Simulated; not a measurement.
# TiPt (Pm-3m): Grüneisen parameters, part 2 of 2

Wanted: mode Grüneisen parameters of TiPt (Pm-3m).

DFT PBEsol, scalar-relativistic, plane waves, PAW; PAW set soft_1.

So far, highest frequency on the path or at a solved wavevector (cm⁻¹): step 2 (phonons on a q mesh) 246; step 4 (phonons at the other volume, volume ratio 0.97) 260.

### 5. Relaxing at another volume, volume ratio 1.03

The volume is scaled by 1.03 and held; symmetry leaves nothing to relax, so this is a single point. The modes can then be followed against volume.

input.yaml reads:

```yaml
crystal:
  lattice:
    - [3.17092118, 0.0, 0.0]
    - [0.0, 3.17092118, 0.0]
    - [0.0, 0.0, 3.17092118]
  atoms:
    - { symbol: Ti, position: [0.5, 0.5, 0.5] }
    - { symbol: Pt, position: [0.0, 0.0, 0.0] }
kpoints:
  mp_grid: { grid: [16, 16, 16] }
hamiltonian:
  xc: pbesol
  pseudopotentials: { kind: paw, paw: { folder: soft_1 }, xc_functional: pbe }
scf:
  occupations: { method: methfessel_paxton, width: 0.2 }
output:
  forces: true
  stress: true
  eigenvalues: true
```

Started as:

```sh
$ dft run input.yaml --threads 4 --pin off --max-ram 10240MiB --backend cpu --events-out ev --progress --plain --runs-dir out
```

Numbers of over 12 decimals in the logs are rounded to 6 here.

Log:

```text
[...]
Crystal: 2 atoms, lattice volume = 31.883 Å³
Basis set: ecut = 420 eV, 619 PW (Γ), exchange–correlation on 48×48×48 points (8 copies of the dense FFT grid, shifted against one another)
Bands: 19, of which v1, the nominal top of the filled ones, is band 15 counted from 1 (14 counted from 0)
Symmetry: 48 space group operations
[...]
k-points: 165 of 4096
[...]
--- Band table (eV; the first three rows and the last of 165) ---
  k-point 0: bands = [... 11 lower, 15.5802, 15.5802, 15.5802, 19.2400, 19.2400, 20.8655, 20.8655, 20.8655]
  k-point 1: bands = [... 11 lower, 15.5636, 15.5636, 15.5986, 19.1834, 19.2591, 20.7366, 20.7366, 20.8344]
  k-point 2: bands = [... 11 lower, 15.5169, 15.5169, 15.6522, 19.0200, 19.3082, 20.4108, 20.4108, 20.7449]
  k-point 164: bands = [... 11 lower, 16.5949, 16.5949, 16.5949, 17.1794, 17.1794, 20.8425, 20.8425, 22.5358]
[key lines of the parts left out:]
SCF converged after 10 iterations
Free energy (F): -14860.839545 eV
Fermi energy:    18.610967 eV
P = ⅓ Tr σ = -5.6224 GPa (-56.224 kbar)
```

Wall time 1.5 s (4 threads of Arm Neoverse V2, shared host); peak memory 0.39 GiB; 5.2 s of CPU time.

This step gave:

```
pressure        : -5.622 GPa
volume per atom : 15.94 Å³
```

The run ends at a pressure of -5.62 GPa.

### 6. Phonons at the other volume, volume ratio 1.03

The phonons are repeated at this volume on the same k and q meshes.

input.yaml, the sections that differ from step 5:

```yaml
output:
  eigenvalues: true
phonons:
  method: dfpt
  qmesh: [4, 4, 4]
  temperatures: { t_max: 1000, t_step: 50 }
  qpath:
    path:
      - [[0.0, 0.0, 0.0], [0.0, 0.5, 0.0], [0.5, 0.5, 0.0], [0.0, 0.0, 0.0], [0.5, 0.5, 0.5], [0.0, 0.5, 0.0]]
      - [[0.5, 0.5, 0.5], [0.5, 0.5, 0.0]]
    npoints: 10
# crystal, kpoints, hamiltonian, scf: as in step 5
```

Log:

```text
[...]
Crystal: 2 atoms, lattice volume = 31.883 Å³
Basis set: ecut = 420 eV, 619 PW (Γ), exchange–correlation on 48×48×48 points (8 copies of the dense FFT grid, shifted against one another)
Bands: 19, of which v1, the nominal top of the filled ones, is band 15 counted from 1 (14 counted from 0)
Symmetry: 48 space group operations
k-points: 165 of 4096
[...]
k-point 164: bands = [... 11 lower, 16.5949, 16.5949, 16.5949, 17.1794, 17.1794, 20.8425, 20.8425, 22.5358, ... 4 higher]
[...]
ASR residual: 6.044e-5 → 0.000e0 eV/Å²; symmetrization residual: 6.097e-6 eV/Å²
  ASR residual per site (eV/Å²): 4.15e-6 6.04e-5
  Γ frequencies (cm⁻¹): 0.00 0.00 0.00 130.83 130.83 130.83
--- Phonons (arbitrary-q DFPT): 10 irreducible q on the 4×4×4 mesh ---
[...]
interpolated dispersion: 62 rows × 6 modes
[...]
[key lines of the parts left out:]
SCF converged after 11 iterations
Free energy (F): -14860.839545 eV
Fermi energy:    18.610969 eV
```

Elapsed: 9.8 min, on 4 threads; peak memory 3.7 GiB; 38 min of CPU time.

This step gave:

| Property | Result |
| --- | --- |
| sum-rule residual before enforcement | 6.04e-5 eV/Å² |
| lowest frequency on the path | -103.9 cm⁻¹ |
| highest frequency on the path or at a solved wavevector | 233.9 cm⁻¹ |
| highest optical mode at the zone centre (no LO-TO term) | 130.8 cm⁻¹ |
| lowest optical zone-centre mode | 130.8 cm⁻¹ |
| lowest mode on the q mesh (acoustic modes at Γ apart) | -103.9 cm⁻¹ |

The highest optical mode at the zone centre (no LO-TO term) is 130.8 cm⁻¹, -18.1 cm⁻¹ against the base run.

### 7. Grüneisen parameters

The Grüneisen parameter of a mode is minus the logarithmic change of its frequency with volume, −d ln ω / d ln V; weighted by heat capacity it gives the expansion.

Numbers from this step:

| Property | Result |
| --- | --- |
| bulk modulus | 204.2 GPa |

The phonon branches at the labelled points (cm⁻¹):

```csv
point,branch 1,branch 2,branch 3,branch 4,branch 5,branch 6
Γ,0,0,0,149,149,149
X,41,41,43,180,180,245
M,-109,-109,-76,160,233,233
Γ,0,0,0,149,149,149
R,-45,-45,-45,222,222,222
X,41,41,43,180,180,245
jump to R,-45,-45,-45,222,222,222
M,-109,-109,-76,160,233,233
```

The same for volume x 0.97:

```csv
point,branch 1,branch 2,branch 3,branch 4,branch 5,branch 6
Γ,0,0,0,167,167,167
X,51,51,56,192,192,256
M,-114,-114,-73,175,251,251
Γ,0,0,0,167,167,167
R,-30,-30,-30,235,235,235
X,51,51,56,192,192,256
R,-30,-30,-30,235,235,235
M,-114,-114,-73,175,251,251
```

The same for volume x 1.03:

```csv
point,branch 1,branch 2,branch 3,branch 4,branch 5,branch 6
Γ,0,0,0,131,131,131
X,27,29,29,168,168,234
M,-104,-104,-79,146,215,215
Γ,0,0,0,131,131,131
R,-55,-55,-55,208,208,208
X,27,29,29,168,168,234
R,-55,-55,-55,208,208,208
M,-104,-104,-79,146,215,215
```

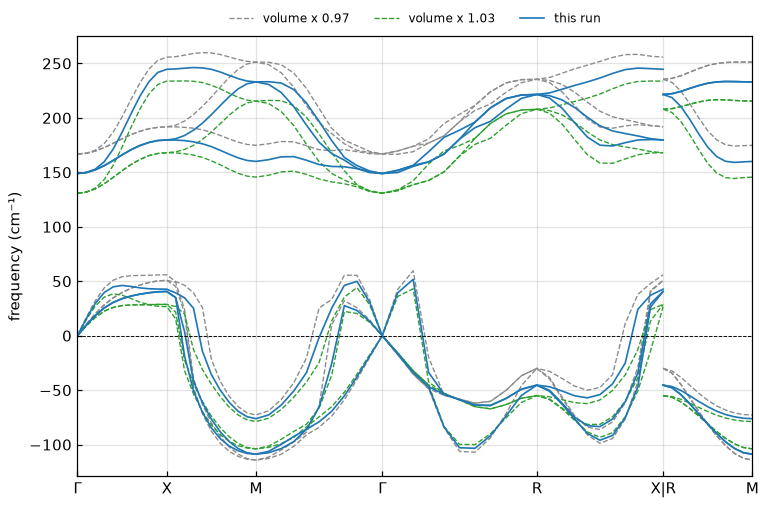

Phonon branches along the path; dashed: volume x 0.97 and volume x 1.03.

### 8. Summary of results

```
bulk modulus : 204 GPa
```

What this shows: No expansion is given, because modes are imaginary at one volume or more. The highest optical mode at Γ goes from 167 to 131 cm⁻¹ as the cell grows, a Grüneisen parameter of 4.05. Branches are matched by rank, so values near crossings are rough. With no gap, or one that is small against the smearing, the frequencies hang on the k mesh and the smearing, most of all near Kohn anomalies. Spin-orbit coupling is left out, which can matter for the heavy elements here. The PAW files were made for PBE and serve the other functionals too. A phonon run warned that its eigensolver left some bands unconverged in a pass.

[Logs are printed without paths, hosts, clocks, repeated set-up lines and the standing remarks that a program may print on its own settings, such as how far it seeks lower states.]

[Hosts, paths, dates, database ids (printed as entryN), source tags and the programs' standing remarks are cut or masked in the printed files.]
